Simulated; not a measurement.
# Band structure of PbF₄

A single layer of PbF₄ with an oblique cell, 4.0 Å from its lowest to its highest nuclei, with a = 4.385 Å and b = 6.202 Å in the plane at 45.0°. The plot shows bands computed with PBE (a plane-wave cutoff of 420 eV and 9 × 9 × 1 k-points). Zero is the top of the valence band.

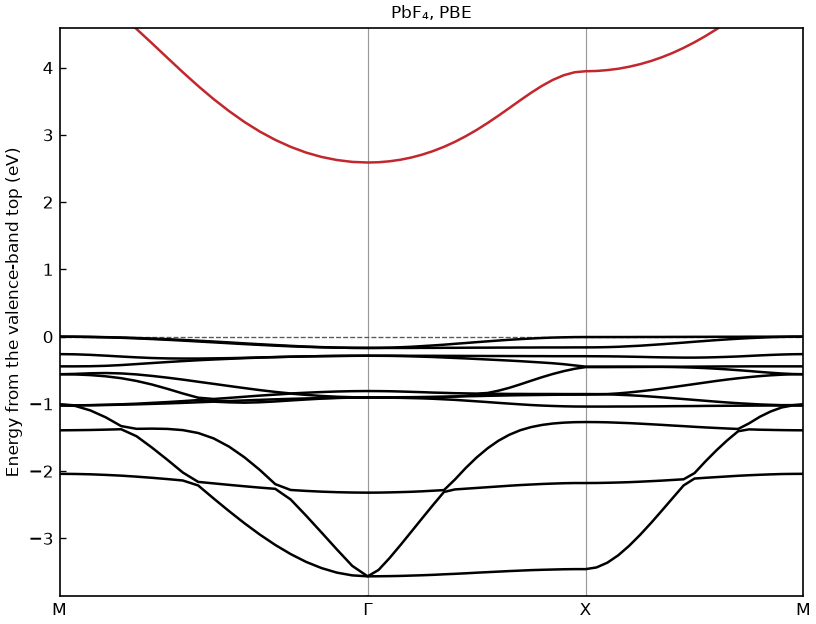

Along this path the valence-band top lies at M and the conduction-band bottom at Γ. The gap between them is 2.59 eV and indirect; the smallest vertical gap is 2.76 eV, at Γ. Another maximum, between M and X (about 40 % of the way from M), lies only 2 meV lower. The uppermost set of filled bands, 11 in number, spans 3.6 eV on these lines. PBE as a rule gives too small a gap, so the measured one is probably larger. Spin–orbit coupling is left out.

| point | highest filled (eV) | lowest empty (eV) | difference (eV) |
| --- | --- | --- | --- |
| M | 0.00 | 5.21 | 5.21 |
| Γ | −0.17 | 2.59 | 2.76 |
| X | −0.01 | 3.95 | 3.95 |

Some of these levels lie outside the frame of the plot.

Cost of the run (SCF and bands, PBE, PbF4, 5 atoms, k-mesh 9×9×1, cutoff 420 eV): 3.9 s of wall time on 4 threads of Intel Xeon Platinum 8488C (Sapphire Rapids), shared host.
